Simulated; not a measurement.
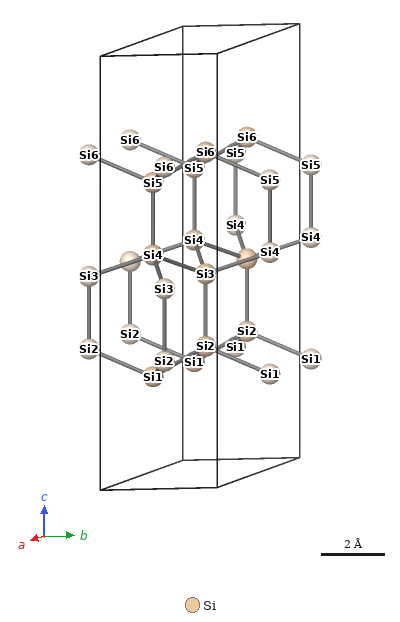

Figure 1. The starting structure (ball-and-stick view of the 2 × 1 repeat of the cell, with the vacuum cut short, seen slightly off an axis; neighbours outside the cell are drawn fainter; atoms are numbered from 1 in the order of the input). An atom can appear more than once, as a periodic image.

**Si: geometry relaxation (part 1 of 2)**

- system: Si (slab, 6 atoms in the cell)
- method: DFT PBE+D3(BJ), scalar-relativistic, plane waves, PAW, PAW set soft_1, no spin polarisation

The structure derives from a Materials Project entry. The input holds or restrains some coordinates. Forces given for the steps count only the free coordinates. Figures and captions count atoms from 1; the log counts them from 0 in places.

Input:
```yaml
crystal:
  lattice:
    - [3.8155170162, 0.0, 0.0]
    - [-1.9077585081, 3.3043346646, 0.0]
    - [0.0, 0.0, 21.1096012416]
  atoms:
    - { symbol: Si, position: [0.6666666667, 0.3333333333, 0.3316026636] }
    - { symbol: Si, position: [0.3333333333, 0.6666666667, 0.3693421489] }
    - { symbol: Si, position: [0.3333333333, 0.6666666667, 0.4811302574] }
    - { symbol: Si, position: [0.6666666667, 0.3333333333, 0.5188697426] }
    - { symbol: Si, position: [0.6666666667, 0.3333333333, 0.6306578511] }
    - { symbol: Si, position: [0.3333333333, 0.6666666667, 0.6683973364] }
basis:
  ecutwfc: 420
kpoints:
  mp_grid: { grid: [9, 9, 1] }
hamiltonian:
  xc: pbe
  pseudopotentials: { kind: paw, paw: { folder: soft_1 } }
  dispersion: d3bj
scf:
  occupations: { method: gaussian, width: 0.05 }
output:
  forces: true
  eigenvalues: true
relax:
  adjacent_minimum: "off"
  f_tol: 0.03
  max_steps: 50
  constraints: [{ sites: [0, 1, 2] }]
efield:
  axis: 3
  dipole_correction: true
  ramp_width: 0.04
```

Run as:
```bash
dft run input.yaml --threads 1 --pin off --max-ram 3072MiB --backend cpu --events-out ev --progress --plain --runs-dir out
```

What the program printed:
```
Engine: dft, x86_64-unknown-linux-gnu
Pseudopotentials: kind: paw
Pseudopotential: Si, paw, valence charge 4, recommended cutoff 420 eV (normal), [file]
Functional definition: PBE
  parameter kappa = 0.804
  parameter beta = 0.06672455060314922
  exchange = pbe_x(kappa = kappa, mu = beta*pi^2/3)
  correlation = pbe_c(beta = beta)
Crystal: 6 atoms, lattice volume = 266.144 Å³
Basis set: ecut = 420 eV, 5171 PW (Γ), exchange–correlation on 54×54×288 points (8 copies of the dense FFT grid, shifted against one another)
Bands: 18, of which v1, the nominal top of the filled ones, is band 12 counted from 1 (11 counted from 0)
Symmetry: 6 space group operations
k-points: 12 of 81 (time reversal used)
Non-local potential: Si, projectors of the file, l = 0: 2, l = 1: 2, l = 2: 1
PAW form: soft (Blöchl's): semilocal exchange-correlation on the pseudo side does not see the compensation charge
PAW one-centre angular grid: Si, 110 points (default); XC on 64 Gauss nodes
Initial density: superposition of atomic densities (neutral atoms: chi_scale 0, normalization atom)
Initial wavefunctions: pseudopotential atomic-orbital guess
Functional: x = pbe(κ = 0.804, μ = 0.2195149727645171), c = pbe(β = 0.06672455060314922)
SCF iter   1: F=—  HF=-3814.789231 eV  |F-HF|=—  |Δ(HF+E_count)|=         —  Δρ=2.98e-2  dr2=3.40e0  ethr=3.10e-3  p=0.000 e·Å  D=7.64e-15 V/Å  ΔV_dip=-0.00 eV  dr2_dipole=1.30e-6  V_vac-E_F(+/−)=6.30/6.30 eV  ⟨swp⟩=11.0  Hψ=1870  notcnv=0  defer=1
efield: sawtooth ramp at fractional position 0.9800 (placed from the atoms, in the widest stretch of the axis that holds none; the zero of the levels goes with the place), width 0.0400; the density the first Hamiltonian is built on has a dipole p = 0.000 e·Å; the dipole correction subtracts the counter field D = 7.64e-15 V/Å, which shifts the + side's vacuum level by -0.00 eV against the − side's; the planar-averaged density in the ramp window peaks in size at 7.0e-8 e/Å³
preconditioner: auto → LDOS  [insulator: Δε(μ)=0.173 eV  Ē_g=7.577 eV  σ=0.050 eV  W_gap=0.53  n_scr=12 (ndim 8)  ℏωp=11.2 eV  f_vac=0.450  D(μ)=1.34/eV (n_scr^D=6)  ε∞_Penn≈3.2  β→1.0]
SCF iter   2: F=—  HF=-3814.060681 eV  |F-HF|=—  |Δ(HF+E_count)|=   7.29e-1  Δρ=7.46e-3  dr2=2.86e-1  ethr=3.10e-3  p=-0.000 e·Å  D=-5.00e-5 V/Å  ΔV_dip=0.00 eV  dr2_dipole=3.07e-5  V_vac-E_F(+/−)=4.46/4.45 eV  ⟨swp⟩=3.4  Hψ=576  notcnv=0  defer=15
SCF iter   3: F=—  HF=-3814.015953 eV  |F-HF|=—  |Δ(HF+E_count)|=   4.47e-2  Δρ=1.56e-3  dr2=1.29e-2  ethr=1.19e-3  p=0.000 e·Å  D=1.84e-5 V/Å  ΔV_dip=-0.00 eV  dr2_dipole=1.06e-5  V_vac-E_F(+/−)=4.81/4.81 eV  ⟨swp⟩=3.5  Hψ=469  notcnv=0  defer=13
SCF iter   4: F=—  HF=-3814.011993 eV  |F-HF|=—  |Δ(HF+E_count)|=   3.96e-3  Δρ=2.75e-4  dr2=5.03e-4  ethr=5.39e-5  p=-0.000 e·Å  D=-2.56e-5 V/Å  ΔV_dip=0.00 eV  dr2_dipole=2.50e-6  V_vac-E_F(+/−)=4.75/4.75 eV  ⟨swp⟩=2.0  Hψ=401  notcnv=0  defer=13
SCF iter   5: F=—  HF=-3814.012081 eV  |F-HF|=—  |Δ(HF+E_count)|=   8.87e-5  Δρ=1.01e-4  dr2=5.91e-5  ethr=2.10e-6  p=0.000 e·Å  D=1.36e-5 V/Å  ΔV_dip=-0.00 eV  dr2_dipole=5.46e-6  V_vac-E_F(+/−)=4.73/4.73 eV  ⟨swp⟩=2.1  Hψ=359  notcnv=0  defer=13
SCF iter   6: F=—  HF=-3814.012104 eV  |F-HF|=—  |Δ(HF+E_count)|=   2.25e-5  Δρ=3.62e-5  dr2=4.22e-5  ethr=9.38e-8  p=-0.000 e·Å  D=-4.31e-5 V/Å  ΔV_dip=0.00 eV  dr2_dipole=2.69e-5  V_vac-E_F(+/−)=4.71/4.71 eV  ⟨swp⟩=16.4  Hψ=1536  notcnv=0
SCF iter   7: F=-3814.012085 eV  HF=-3814.012104 eV  |F-HF|=1.89e-5  |Δ(HF+E_count)|=   1.27e-7  Δρ=1.95e-5  dr2=1.24e-5  ethr=9.38e-8  p=0.000 e·Å  D=2.12e-5 V/Å  ΔV_dip=-0.00 eV  dr2_dipole=8.02e-6  V_vac-E_F(+/−)=4.71/4.71 eV  ⟨swp⟩=4.9  Hψ=775  notcnv=0
SCF 1 converged in 7 iterations: F = -3814.012085 eV  dr2 = 1.24e-5
  greatest PAW one-centre occupation: 0.659 electrons in one spin orbital (limit 2), on the Si atom at site 5 (counted from 0), in its partial waves of l = 0
relax step   1: F+E_penalty+E_count = -3814.01208469 eV  Δ(F+E_penalty+E_count) = +0.000e0 eV  max|allowed force component| = 5.603e-1 eV/Å  Δτ_max = 0.0000 Å  (7 SCF iters, dr2 threshold 2.25e-5 eV, accepted)
Initial density: handed on by an earlier stage of this run
Initial wavefunctions: those handed on with the density
iter 1 solved again at ethr=2.51e-3 eV; its pass at ethr=3.10e-3 eV (dr2=6.03e-1 eV) is discarded
SCF iter   1: F=—  HF=-3814.052375 eV  |F-HF|=—  |Δ(HF+E_count)|=         —  Δρ=3.23e-3  dr2=5.32e-1  ethr=2.51e-3  p=0.000 e·Å  D=2.13e-5 V/Å  ΔV_dip=-0.00 eV  dr2_dipole=3.74e-1  V_vac-E_F(+/−)=4.69/4.69 eV  ⟨swp⟩=1.0  Hψ=1046  notcnv=0  defer=15
efield: sawtooth ramp at fractional position 0.9800 (handed on by an earlier solve), width 0.0400; the density the first Hamiltonian is built on has a dipole p = 0.000 e·Å; the dipole correction subtracts the counter field D = 2.13e-5 V/Å, which shifts the + side's vacuum level by -0.00 eV against the − side's; the planar-averaged density in the ramp window peaks in size at 6.7e-7 e/Å³
preconditioner: auto → LDOS  [metal: Δε(μ)=0.053 eV  Ē_g=7.432 eV  σ=0.050 eV  W_gap=0.45  n_scr=12 (ndim 8)  ℏωp=11.2 eV  f_vac=0.469  D(μ)=1.83/eV (n_scr^D=6)  β→1.0]
SCF iter   2: F=—  HF=-3814.145541 eV  |F-HF|=—  |Δ(HF+E_count)|=   9.32e-2  Δρ=8.50e-3  dr2=4.06e0  ethr=2.22e-3  p=0.058 e·Å  D=3.95e-2 V/Å  ΔV_dip=-0.83 eV  dr2_dipole=2.97e0  V_vac-E_F(+/−)=4.07/4.90 eV  ⟨swp⟩=2.6  Hψ=268  notcnv=0  defer=15  recentre
SCF iter   3: F=—  HF=-3814.045190 eV  |F-HF|=—  |Δ(HF+E_count)|=   1.00e-1  Δρ=1.97e-3  dr2=2.12e-1  ethr=2.22e-3  p=0.003 e·Å  D=2.19e-3 V/Å  ΔV_dip=-0.05 eV  dr2_dipole=1.50e-1  V_vac-E_F(+/−)=4.67/4.72 eV  ⟨swp⟩=2.7  Hψ=251  notcnv=0  defer=15
SCF iter   4: F=—  HF=-3814.041061 eV  |F-HF|=—  |Δ(HF+E_count)|=   4.13e-3  Δρ=6.40e-4  dr2=1.33e-2  ethr=8.84e-4  p=0.012 e·Å  D=8.09e-3 V/Å  ΔV_dip=-0.17 eV  dr2_dipole=9.99e-3  V_vac-E_F(+/−)=4.59/4.76 eV  ⟨swp⟩=1.2  Hψ=291  notcnv=0  defer=15
SCF iter   5: F=—  HF=-3814.040819 eV  |F-HF|=—  |Δ(HF+E_count)|=   2.41e-4  Δρ=3.90e-4  dr2=8.43e-3  ethr=5.54e-5  p=0.007 e·Å  D=4.92e-3 V/Å  ΔV_dip=-0.10 eV  dr2_dipole=6.01e-3  V_vac-E_F(+/−)=4.63/4.73 eV  ⟨swp⟩=1.5  Hψ=246  notcnv=0  defer=15
SCF iter   6: F=—  HF=-3814.040697 eV  |F-HF|=—  |Δ(HF+E_count)|=   1.22e-4  Δρ=2.11e-4  dr2=2.50e-3  ethr=3.51e-5  p=0.008 e·Å  D=5.27e-3 V/Å  ΔV_dip=-0.11 eV  dr2_dipole=1.78e-3  V_vac-E_F(+/−)=4.62/4.73 eV  ⟨swp⟩=1.2  Hψ=203  notcnv=0  defer=15
SCF iter   7: F=—  HF=-3814.040619 eV  |F-HF|=—  |Δ(HF+E_count)|=   7.78e-5  Δρ=4.54e-5  dr2=9.34e-5  ethr=1.04e-5  p=0.008 e·Å  D=5.67e-3 V/Å  ΔV_dip=-0.12 eV  dr2_dipole=6.43e-5  V_vac-E_F(+/−)=4.62/4.74 eV  ⟨swp⟩=1.7  Hψ=232  notcnv=0  defer=15
SCF iter   8: F=-3814.040605 eV  HF=-3814.040605 eV  |F-HF|=5.95e-7  |Δ(HF+E_count)|=   1.38e-5  Δρ=9.23e-6  dr2=9.22e-7  ethr=8.18e-8  p=0.008 e·Å  D=5.78e-3 V/Å  ΔV_dip=-0.12 eV  dr2_dipole=3.63e-8  V_vac-E_F(+/−)=4.61/4.74 eV  ⟨swp⟩=14.1  Hψ=1451  notcnv=0
SCF 2 converged in 8 iterations: F = -3814.040605 eV  dr2 = 9.22e-7
  greatest PAW one-centre occupation: 0.659 electrons in one spin orbital (limit 2), on the Si atom at site 0 (counted from 0), in its partial waves of l = 0
relax step   2: F+E_penalty+E_count = -3814.04060464 eV  Δ(F+E_penalty+E_count) = -2.852e-2 eV  max|allowed force component| = 2.782e-1 eV/Å  Δτ_max = 0.0969 Å  (8 SCF iters, dr2 threshold 1.96e-5 eV, accepted)
SCF iter   1: F=—  HF=-3814.047678 eV  |F-HF|=—  |Δ(HF+E_count)|=         —  Δρ=1.51e-3  dr2=1.37e-1  ethr=1.79e-3  p=0.008 e·Å  D=5.78e-3 V/Å  ΔV_dip=-0.12 eV  dr2_dipole=9.27e-2  V_vac-E_F(+/−)=4.60/4.72 eV  ⟨swp⟩=2.1  Hψ=464  notcnv=0  defer=15
efield: sawtooth ramp at fractional position 0.9800 (handed on by an earlier solve), width 0.0400; the density the first Hamiltonian is built on has a dipole p = 0.008 e·Å; the dipole correction subtracts the counter field D = 5.78e-3 V/Å, which shifts the + side's vacuum level by -0.12 eV against the − side's; the planar-averaged density in the ramp window peaks in size at 7.1e-7 e/Å³
preconditioner: auto → LDOS  [insulator: Δε(μ)=0.138 eV  Ē_g=7.434 eV  σ=0.050 eV  W_gap=0.82  n_scr=12 (ndim 8)  ℏωp=11.2 eV  f_vac=0.469  D(μ)=2.26/eV (n_scr^D=8)  ε∞_Penn≈3.2  β→1.0]
SCF iter   2: F=—  HF=-3814.061444 eV  |F-HF|=—  |Δ(HF+E_count)|=   1.38e-2  Δρ=3.95e-3  dr2=9.29e-1  ethr=5.73e-4  p=0.029 e·Å  D=1.97e-2 V/Å  ΔV_dip=-0.42 eV  dr2_dipole=6.60e-1  V_vac-E_F(+/−)=4.40/4.82 eV  ⟨swp⟩=1.0  Hψ=312  notcnv=0  defer=15  recentre
SCF iter   3: F=—  HF=-3814.045959 eV  |F-HF|=—  |Δ(HF+E_count)|=   1.55e-2  Δρ=7.03e-4  dr2=2.65e-2  ethr=5.73e-4  p=0.011 e·Å  D=7.70e-3 V/Å  ΔV_dip=-0.16 eV  dr2_dipole=1.75e-2  V_vac-E_F(+/−)=4.57/4.74 eV  ⟨swp⟩=1.2  Hψ=204  notcnv=0  defer=15
SCF iter   4: F=—  HF=-3814.045438 eV  |F-HF|=—  |Δ(HF+E_count)|=   5.21e-4  Δρ=9.63e-5  dr2=2.55e-4  ethr=1.11e-4  p=0.014 e·Å  D=9.20e-3 V/Å  ΔV_dip=-0.19 eV  dr2_dipole=1.91e-4  V_vac-E_F(+/−)=4.55/4.75 eV  ⟨swp⟩=1.2  Hψ=203  notcnv=0  defer=15
SCF iter   5: F=—  HF=-3814.045400 eV  |F-HF|=—  |Δ(HF+E_count)|=   3.78e-5  Δρ=3.47e-5  dr2=2.44e-5  ethr=1.06e-6  p=0.013 e·Å  D=8.88e-3 V/Å  ΔV_dip=-0.19 eV  dr2_dipole=1.70e-5  V_vac-E_F(+/−)=4.56/4.74 eV  ⟨swp⟩=2.0  Hψ=282  notcnv=0  defer=15
iter 6 did not close the SCF: its close was put off until two iterations running show no level that it waits for move by more than its bar (scf_convergence_deferred on its scf_iter line)
SCF iter   6: F=-3814.045398 eV  HF=-3814.045399 eV  |F-HF|=5.92e-7  |Δ(HF+E_count)|=   7.65e-7  Δρ=8.11e-6  dr2=8.40e-7  ethr=2.02e-8  p=0.013 e·Å  D=8.69e-3 V/Å  ΔV_dip=-0.18 eV  dr2_dipole=1.07e-8  V_vac-E_F(+/−)=4.56/4.74 eV  ⟨swp⟩=13.4  Hψ=1370  notcnv=0
iter 7 did not close the SCF: its close was put off until two iterations running show no level that it waits for move by more than its bar (scf_convergence_deferred on its scf_iter line)
SCF iter   7: F=-3814.045398 eV  HF=-3814.045399 eV  |F-HF|=4.73e-7  |Δ(HF+E_count)|=   2.45e-8  Δρ=3.97e-6  dr2=3.59e-7  ethr=3.50e-9  p=0.013 e·Å  D=8.64e-3 V/Å  ΔV_dip=-0.18 eV  dr2_dipole=1.87e-7  V_vac-E_F(+/−)=4.56/4.74 eV  ⟨swp⟩=2.9  Hψ=734  notcnv=0
SCF iter   8: F=-3814.045399 eV  HF=-3814.045399 eV  |F-HF|=3.83e-9  |Δ(HF+E_count)|=   2.39e-8  Δρ=1.00e-6  dr2=1.05e-8  ethr=1.50e-9  p=0.013 e·Å  D=8.63e-3 V/Å  ΔV_dip=-0.18 eV  dr2_dipole=2.43e-9  V_vac-E_F(+/−)=4.56/4.74 eV  ⟨swp⟩=2.7  Hψ=654  notcnv=0
SCF 3 converged in 8 iterations: F = -3814.045399 eV  dr2 = 1.05e-8
  greatest PAW one-centre occupation: 0.658 electrons in one spin orbital (limit 2), on the Si atom at site 0 (counted from 0), in its partial waves of l = 0
```

Timing: a run of the PBE+D3(BJ) relaxation behind this (6 atoms in its input) needed 25 s of wall time on one thread of Arm Neoverse V1, with a peak memory of 0.38 GiB. The host was shared, and the program was a development build.
